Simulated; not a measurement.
# Single-point calculation, with input and output: Pt23WTe36 (part 1 of 2)

- system: Pt23WTe36 (defect cell, 60 atoms in the cell)
- method: DFT PBE, scalar-relativistic, plane waves, PAW, spin-polarised

The structure derives from an entry of the Crystallography Open Database.

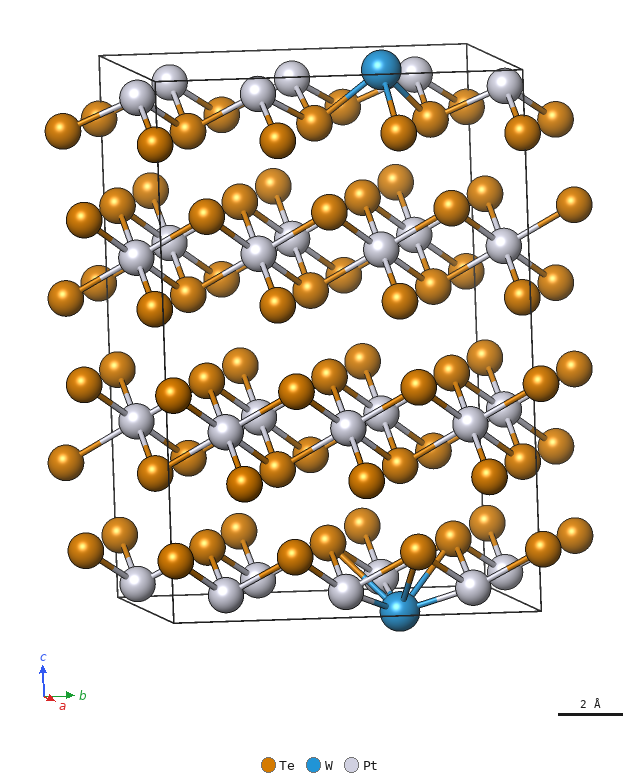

*The structure (ball-and-stick view of the cell of the calculation, seen slightly off an axis; bonded neighbours outside the cell are drawn too). An atom can appear more than once, as a periodic image.*

## The input
```yaml
crystal:
  lattice:
    - [0.0, -6.933399, -1.0e-06]
    - [-12.009, 0.0, 0.0]
    - [0.0, 2.311133, -16.963333]
  atoms:
    - { symbol: Te, position: [0.8563014031, 0.6664734987, 0.5729947419] }
    - { symbol: Te, position: [0.3572423944, 0.8336049187, 0.5724989623] }
    - { symbol: Te, position: [0.8573422893, 0.3337445569, 0.5728413376] }
    - { symbol: Te, position: [0.3573571737, 0.4993872137, 0.5724786992] }
    - { symbol: Te, position: [0.8572584333, -0.0007945244, 0.5729062243] }
    - { symbol: Te, position: [0.3588317095, 0.1665218954, 0.5723665048] }
    - { symbol: Te, position: [0.1418958514, 0.6665351204, 0.4276317952] }
    - { symbol: Te, position: [0.640922859, 0.8327348332, 0.4265050657] }
    - { symbol: Te, position: [0.14219497, 0.3338499729, 0.4270772178] }
    - { symbol: Te, position: [0.6409727338, 0.5002734754, 0.4264945906] }
    - { symbol: Te, position: [0.1421694848, -0.0008363131, 0.4270958888] }
    - { symbol: Te, position: [0.6412435279, 0.1664341586, 0.4265932386] }
    - { symbol: Te, position: [0.9405540267, 0.6663890778, 0.8876352684] }
    - { symbol: Te, position: [0.470564156, 0.8243294965, 0.886740914] }
    - { symbol: Te, position: [0.9634135828, 0.3334083816, 0.8815799655] }
    - { symbol: Te, position: [0.4708737551, 0.5085821192, 0.8865984413] }
    - { symbol: Te, position: [0.9634769833, -0.0004392718, 0.8816610734] }
    - { symbol: Te, position: [0.4559806153, 0.1664329835, 0.8786611308] }
    - { symbol: Te, position: [0.034658725, 0.6662631406, 0.1185140906] }
    - { symbol: Te, position: [0.5385497565, 0.8370413893, 0.1152442164] }
    - { symbol: Te, position: [0.0488053635, 0.328592695, 0.1169926125] }
    - { symbol: Te, position: [0.5387226534, 0.4959309432, 0.1150893835] }
    - { symbol: Te, position: [0.0484188896, 0.0041329599, 0.1170008568] }
    - { symbol: Te, position: [0.5477696681, 0.1665657664, 0.1144986784] }
    - { symbol: Te, position: [0.7554824232, 0.6665157109, 0.2645515183] }
    - { symbol: Te, position: [0.254994102, 0.8336761176, 0.2640493972] }
    - { symbol: Te, position: [0.757749054, 0.3329836342, 0.2648989215] }
    - { symbol: Te, position: [0.2550396006, 0.4993569684, 0.2640822272] }
    - { symbol: Te, position: [0.7577502907, 5.5198e-05, 0.2648935717] }
    - { symbol: Te, position: [0.2587757157, 0.1665154519, 0.2654187982] }
    - { symbol: Te, position: [0.2421981009, 0.6665588988, 0.7349438524] }
    - { symbol: Te, position: [0.7421386787, 0.83296281, 0.7356158674] }
    - { symbol: Te, position: [0.2409513334, 0.3329575174, 0.7344636732] }
    - { symbol: Te, position: [0.7423931547, 0.5000762759, 0.7354976537] }
    - { symbol: Te, position: [0.2408573893, 4.96495e-05, 0.7345241162] }
    - { symbol: Te, position: [0.7403785761, 0.1664784394, 0.7345993106] }
    - { symbol: W, position: [0.6629251428, 0.666372498, 0.990919259] }
    - { symbol: Pt, position: [0.1516366904, 0.8333155166, 0.9539701497] }
    - { symbol: Pt, position: [0.6521224922, 0.3305566983, 0.9534391865] }
    - { symbol: Pt, position: [0.1519450602, 0.4994986992, 0.9538729775] }
    - { symbol: Pt, position: [0.6520811436, 0.0023922193, 0.953489711] }
    - { symbol: Pt, position: [0.1528768616, 0.1665093371, 0.9543051612] }
    - { symbol: Pt, position: [0.3404732995, 0.6665091942, 0.0390867555] }
    - { symbol: Pt, position: [0.8518845144, 0.8394225875, 0.0399306503] }
    - { symbol: Pt, position: [0.3503530313, 0.330254677, 0.0409747689] }
    - { symbol: Pt, position: [0.8523103945, 0.4931894565, 0.0399217286] }
    - { symbol: Pt, position: [0.3502648629, 0.0027494332, 0.0411126572] }
    - { symbol: Pt, position: [0.8534273257, 0.1664769722, 0.0411033751] }
    - { symbol: Pt, position: [0.5487423774, 0.6665375831, 0.6536169733] }
    - { symbol: Pt, position: [0.0493102984, 0.8327291618, 0.6531308327] }
    - { symbol: Pt, position: [0.5491468191, 0.3330645701, 0.6531353779] }
    - { symbol: Pt, position: [0.0494855208, 0.5002474017, 0.6530600185] }
    - { symbol: Pt, position: [0.5491298808, 4.91949e-05, 0.6531693983] }
    - { symbol: Pt, position: [0.0500932874, 0.1664811803, 0.6528256881] }
    - { symbol: Pt, position: [0.4490939696, 0.6665166547, 0.3459387072] }
    - { symbol: Pt, position: [0.9490035263, 0.8325655421, 0.3466590557] }
    - { symbol: Pt, position: [0.4506091168, 0.3331970858, 0.3465622575] }
    - { symbol: Pt, position: [0.949055298, 0.5003807354, 0.3466580349] }
    - { symbol: Pt, position: [0.4505768282, -0.0002257444, 0.3465328536] }
    - { symbol: Pt, position: [0.9505740192, 0.166490554, 0.346633467] }
magnetization:
  spin_polarized: true
basis:
  ecutwfc: 420
  fft_grid_basis: typed
kpoints:
  mp_grid: { grid: [2, 1, 1] }
hamiltonian:
  xc: pbe
  pseudopotentials: { kind: paw }
scf:
  occupations: { method: gaussian, width: 0.05 }
  n_extra_bands: 22
output:
  forces: true
  stress: false
  eigenvalues: true
  bader: false
  write_density: false
  volumetric_format: npy
  populations: true
  band_densities:
    - { e_range: [-0.25, 0.25] }
    - { e_range: [-1.2, 0.0] }
    - { e_range: [0.0, 1.2] }
  dos:
    e_range: [-30, 8]
    de: 0.02
    method: { smearing: { sigma: 0.03, scheme: gaussian } }
    projected: { site_lists: { Pt: [Pt], Te: [Te], W: [W] } }
checkpoint:
  read: start.run
  write: ck
  compress: false
  write_wavefunctions: false
  write_every: 100000
```

Launched with:
```bash
dft run input.yaml --threads 8 --pin off --max-ram 16384MiB --backend cpu --events-out ev --progress --plain --runs-dir out
```

## What the program printed
```
Warning: checkpoint.read: spin seed differs: saved ad587761d3ea…, current 0a755dfb689e…; the loaded state replaces the seed-built initial guess (but the starting_ns of a DFT+U solve that opens without the state's occupation matrices), so the run may converge into the producing seed's basin, or, where the symmetry group that follows from this deck's starting moments and starting_ns does not hold the saved magnetisation, lose that magnetisation at its first build. Where atoms have moved since the state was saved, this difference can also decide whether moments are moved with them. A self-consistent run of this deck without the state starts from its starting moments and, under a DFT+U term, its starting_ns
scf.n_extra_bands = 22 over 502 filled bands (N_el = 1004.0): the run solves 524 bands
Engine: dft, x86_64-unknown-linux-gnu
Pseudopotentials: kind: paw
Pseudopotential: Te, paw, valence charge 16, recommended cutoff 420 eV (normal), Te.paw
Pseudopotential: W, paw, valence charge 14, recommended cutoff 420 eV (normal), W.paw
Pseudopotential: Pt, paw, valence charge 18, recommended cutoff 420 eV (normal), Pt.paw
Functional definition: PBE
  parameter kappa = 0.804
  parameter beta = 0.06672455060314922
  exchange = pbe_x(kappa = kappa, mu = beta*pi^2/3)
  correlation = pbe_c(beta = beta)
Crystal: 60 atoms, lattice volume = 1412.421 Å³
Basis set: ecut = 420 eV, 27615 PW (Γ), exchange–correlation on 96×162×240 points (8 copies of the dense FFT grid, shifted against one another)
Bands: 524, of which v1, the nominal top of the filled ones, is band 502 counted from 1 (501 counted from 0)
Symmetry: 1 space group operations
Space group: P1 (ITA 1), of the structure as read, at distance tolerance 1.1e-4 Å
k-points: 2
Non-local potential: Te, projectors of the file, l = 0: 2, l = 1: 2, l = 2: 2, l = 3: 2
Non-local potential: W, projectors of the file, l = 0: 3, l = 1: 2, l = 2: 2, l = 3: 1
Non-local potential: Pt, projectors of the file, l = 0: 3, l = 1: 2, l = 2: 2, l = 3: 1
PAW form: soft (Blöchl's): semilocal exchange-correlation on the pseudo side does not see the compensation charge
PAW one-centre angular grid: Te, 590 points (default); XC on 64 Gauss nodes
PAW one-centre angular grid: W, 590 points (default); XC on 64 Gauss nodes
PAW one-centre angular grid: Pt, 590 points (default); XC on 64 Gauss nodes
Initial density: read from a saved state, or passed on in memory by an earlier SCF of this step, an earlier step, the calling program or the single point that the run made first
Stability of the state it starts from, as read at its close in the collinear treatment: not read negative (Ritz values of 1 − χ₀K, real part plus size of imaginary part, from 1.2 to 1.3, by its mixing steps under no symmetry); its run was given moments
Initial wavefunctions: pseudopotential atomic-orbital guess
Functional: x = pbe(κ = 0.804, μ = 0.2195149727645171), c = pbe(β = 0.06672455060314922)
iter 1 solved again at ethr=4.04e-8 eV; its pass at ethr=3.10e-3 eV (dr2=4.05e-4 eV) is discarded
SCF iter   1: F=—  HF=-549712.350776 eV  |F-HF|=—  |Δ(HF+E_count)|=         —  Δρ=2.92e-7 (↑2.92e-7 ↓2.92e-7)  dr2=1.50e-8  dr2_m=9.42e-13  M=0.000 μB ∫|m|=0.000 μB  β_m=0.30  ethr=4.04e-8  ⟨swp⟩=4.0  Hψ=15666  notcnv=0
eigensolver tolerance schedule: the retry pair's looser diagonalisation over-reported the residual by 27076.42 of it (diagonalisation noise at 0.55 of the residual, at the tolerance the schedule requests for it); recorded, not acted on — ethr = c·dr2/N_el stays at c = 1.0e-1
preconditioner: auto → Kerker (q_TF=auto, 2.577 Å⁻¹)  [metal: Δε(μ)=0.061 eV  Ē_g=5.817 eV  σ=0.050 eV  W_gap=0.49  n_scr=406 (ndim 8)  ℏωp=21.0 eV  f_vac=0.011  D(μ)=36.42/eV (n_scr^D=246)]
spin=Collinear: Kerker preconditioning applied to the charge; magnetization (m = ρ↑ − ρ↓) channel mixes plain (no charge-response kernel on spin).
SCF iter   2: F=—  HF=-549712.352235 eV  |F-HF|=—  |Δ(HF+E_count)|=   1.46e-3  Δρ=2.11e-7 (↑2.11e-7 ↓2.11e-7)  dr2=1.15e-8  dr2_m=2.70e-13  M=0.000 μB ∫|m|=0.000 μB  β_m=0.42  ethr=1.49e-12  ⟨swp⟩=8.0  Hψ=10090  notcnv=0
SCF iter   3: F=-549712.352235 eV  HF=-549712.352235 eV  |F-HF|=5.70e-9  |Δ(HF+E_count)|=  1.16e-10  Δρ=1.31e-7 (↑1.30e-7 ↓1.31e-7)  dr2=7.50e-9  dr2_m=2.02e-13  M=0.000 μB ∫|m|=0.000 μB  ethr=1.15e-12  ⟨swp⟩=1.0  Hψ=4524  notcnv=0
SCF 1 converged in 3 iterations: F = -549712.352235 eV  dr2 = 7.50e-9
  greatest PAW one-centre occupation: 1.000 electrons in one spin orbital (limit 2), on the Pt atom at site 42 (counted from 0), in its partial waves of l = 0
NSCF: frozen V_eff on 2 k-points
SCF converged after 3 iterations
Stability not told: one more pass did not bear out a value that the check read (along that value's direction the trial steps together read 3.6e-1, that pass 3.0e-1); the value that it reports is 3.6e-1: no lower mode is shown, and none is ruled out
Magnetization: 0.0000 μB (502.0000 up, 502.0000 down)
Absolute magnetization: 0.0000 μB (∫|ρ↑−ρ↓|, with the PAW one-centre terms)
Spin contamination: 0.0000 ħ² per cell (⟨S²⟩ above its minimum at these occupations)
Per-site moments (μB) at R_I (Å): [(7.087348690275499e-8, 1.1039353800289824), (2.798702569684648e-8, 1.1050585012942242), (9.736272644639746e-9, 1.1041613059042674), (2.4532153885103217e-8, 1.1044458955183618), (7.035416910877092e-9, 1.1039698649346004), (5.729344015548802e-8, 1.1036513913299995), (2.011772125466485e-7, 1.105720312519983), (7.327464719651206e-8, 1.103183631467813), (1.029241447724766e-8, 1.1061192865175153), (6.914878777707071e-8, 1.1032169708764348), (1.1620631560263033e-8, 1.1064561650909), (7.607707876410291e-8, 1.1024418059397354), (7.5063577081578e-8, 1.0914789174175012), (9.84165749053918e-8, 1.0845811267376155), (-1.060067414386941e-8, 1.0742457492480524), (8.633479098248522e-8, 1.0847805924237899), (-1.0994621236581715e-8, 1.0744149784890753), (1.3389483610430465e-7, 1.077909532236496), (3.023791038112652e-7, 1.100944556677025), (8.483146637045903e-8, 1.0778528971057098), (1.5861375642758123e-8, 1.0756675011211905), (8.150089613404854e-8, 1.0777881860839609), (1.079366351611005e-8, 1.0758439380171192), (1.440415890178974e-7, 1.0748008867652123), (3.726204976329666e-8, 1.1101879539819204), (2.1777027010303404e-8, 1.1141070056721296), (2.6419467751560475e-8, 1.1097704902185324), (1.9404923179924465e-8, 1.1141170549379742), (2.1885013398161503e-8, 1.1095736051703338), (4.594304907127492e-8, 1.1073712626921697), (2.4182479114437594e-8, 1.1089107529813191), (3.396317241100342e-8, 1.11106540399705), (2.2935767374370705e-8, 1.1070099913150877), (3.4970981808246395e-8, 1.111130777478812), (2.2080822874755466e-8, 1.1069250835956608), (2.5910880165838673e-8, 1.1066428187974706), (1.675170871564911e-6, 1.025132979255516), (4.107710806611978e-8, 1.0744149784890753), (1.0250014007171069e-7, 1.0827487850446091), (4.6895835202307806e-8, 1.0742457492480524), (9.405597807633757e-8, 1.0828876209927185), (4.178440117637346e-8, 1.077909532236496), (3.198105963677874e-8, 1.025132979255516), (8.698094374043079e-8, 1.0470054944664187), (6.904327889619992e-8, 1.0756675011211905), (8.765832100056493e-8, 1.0481029936576567), (7.271282365424615e-8, 1.0758439380171192), (2.6332199682540907e-8, 1.0748008867652123), (3.212173930571862e-8, 1.1083107458110386), (3.6800452407990886e-8, 1.1039698649346004), (5.071242300823141e-9, 1.1038227500433804), (3.5229596115905324e-8, 1.1039353800289824), (3.1626317587073548e-9, 1.1036513913299995), (8.392923140671644e-8, 1.1069250835956608), (7.791072552151388e-8, 1.1038217296445312), (2.8976821659087104e-8, 1.105720312519983), (2.0893692086427737e-8, 1.1026921910782026), (2.5430762004773e-8, 1.1061168954994416), (1.348664762810414e-8, 1.1024418059397354), (5.858453195820474e-8, 1.1073126604933599)]
Free energy (F): -549712.352235 eV
Harris-Foulkes:  -549712.352235 eV  (|F-HF|=5.70e-9)
Internal energy: -549712.306712 eV  (E = F + TS)
E sigma→0 (E₀):  -549712.329473 eV
Entropy (-TS):   -0.045523 eV (-0.759 meV/atom)
Fermi energy:    14.187936 eV
--- Per-component energies (eV) ---
  E_band       = -13677.945578
  E_kinetic    = 21681.026607
  E_local      = -94282.329565  (includes V_loc(G=0)·N_el)
  E_nonlocal   = -6584.802832
  E_hartree    = 48486.447088
  E_xc         = -10794.876004
  E_vxc        = -10997.964042  (∫ρ·V_xc dr)
  E_paw        = -393863.990387  (= ΣΔE_a)
  E_vpaw       = -20466.762456  (= ΣTr[D̂ρ^β])
  E_aug_tail   = -0.001716  (compensation charges beyond the density's cutoff)
  E_ewald      = -114353.779904
  E_smearing   = -0.045523  (= −TS)
  E_closure    = 0.000000  (closes the sum)
  Σ components = -549712.352235   (vs F -549712.352235, Δ=0.00e0)
--- Forces (eV/Å), atoms counted from 1 ---
  atom   1  Te    -0.00131097     0.00319978     0.00911646
  atom   2  Te    -0.00699284    -0.00982962    -0.00972605
  atom   3  Te    -0.01050997    -0.00590798    -0.00206617
  atom   4  Te    -0.00342011    -0.00963029    -0.00584343
  atom   5  Te     0.01130098    -0.00814150     0.00311007
  atom   6  Te    -0.00095068    -0.00662476    -0.00241548
  atom   7  Te     0.00393260     0.00045452     0.00492960
  atom   8  Te    -0.00558501     0.00016417     0.00146578
  atom   9  Te     0.00275476     0.00254994    -0.00350173
  atom  10  Te     0.00624446     0.00044877     0.00188844
  atom  11  Te     0.00083454     0.00342425    -0.00035669
  atom  12  Te    -0.00352660     0.01364483    -0.00007946
  atom  13  Te    -0.00336194    -0.01423634    -0.00168663
  atom  14  Te     0.00599173    -0.00449655     0.01339253
  atom  15  Te     0.00216718     0.00348559    -0.00254185
  atom  16  Te    -0.00125154     0.00307073     0.01157423
  atom  17  Te     0.00188665     0.00637981    -0.00388778
  atom  18  Te     0.00276156     0.01410710    -0.00612530
  atom  19  Te    -0.00211275    -0.00515167    -0.00226057
  atom  20  Te     0.01762822     0.00114314    -0.01094016
  atom  21  Te    -0.00644065     0.00184324     0.02116583
  atom  22  Te    -0.01757577    -0.00021899    -0.01860433
  atom  23  Te     0.00785972     0.00148846     0.02479951
  atom  24  Te     0.00434383     0.00601379     0.00601191
  atom  25  Te     0.00265358    -0.00542445     0.00053059
  atom  26  Te    -0.00468429    -0.00350885    -0.01137743
  atom  27  Te     0.00637511     0.00062562    -0.00845840
  atom  28  Te     0.00469613    -0.00548449    -0.00902024
  atom  29  Te     0.00078700     0.00026960    -0.00655170
  atom  30  Te     0.00221398    -0.00918437     0.00307067
  atom  31  Te     0.00384971     0.01490701     0.01337568
  atom  32  Te     0.00089774     0.00064430     0.00023354
  atom  33  Te     0.00185945     0.00624189     0.00037859
  atom  34  Te    -0.00312324     0.00897658    -0.00693209
  atom  35  Te    -0.00505828     0.00249200     0.00294499
  atom  36  Te    -0.00751711     0.00737421     0.00724858
  atom  37  W      0.00339514    -0.00652297    -0.02196337
  atom  38  Pt    -0.02056740     0.01281774    -0.00435268
  atom  39  Pt     0.01086741    -0.00730168     0.00321382
  atom  40  Pt     0.00708625     0.01739200    -0.00573603
  atom  41  Pt    -0.00332651    -0.00327781    -0.00159597
  atom  42  Pt     0.00264570     0.01646445    -0.01190128
  atom  43  Pt     0.00404735    -0.01660066     0.00468987
  atom  44  Pt    -0.01410910    -0.01406618    -0.00356444
  atom  45  Pt    -0.01229733    -0.00106193     0.00085863
  atom  46  Pt    -0.00265144    -0.00331338    -0.00047297
  atom  47  Pt     0.01504456     0.00053876     0.01128769
  atom  48  Pt    -0.00058106    -0.01330818     0.00673388
  atom  49  Pt     0.00362682     0.00732957    -0.00464008
  atom  50  Pt    -0.00184160    -0.00347726     0.00705903
  atom  51  Pt     0.01810151     0.00295980    -0.00066523
  atom  52  Pt     0.00059731     0.00040573     0.00567286
  atom  53  Pt     0.00095106     0.01361882    -0.00017160
```

Run time: the run behind this (60 atoms in its input, 3 SCF iterations) needed 6.5 min on 8 threads of Intel Xeon Platinum 8259CL (Skylake/Cascade Lake), with a peak memory of 13 GiB. The host was shared, and the program was a development build.
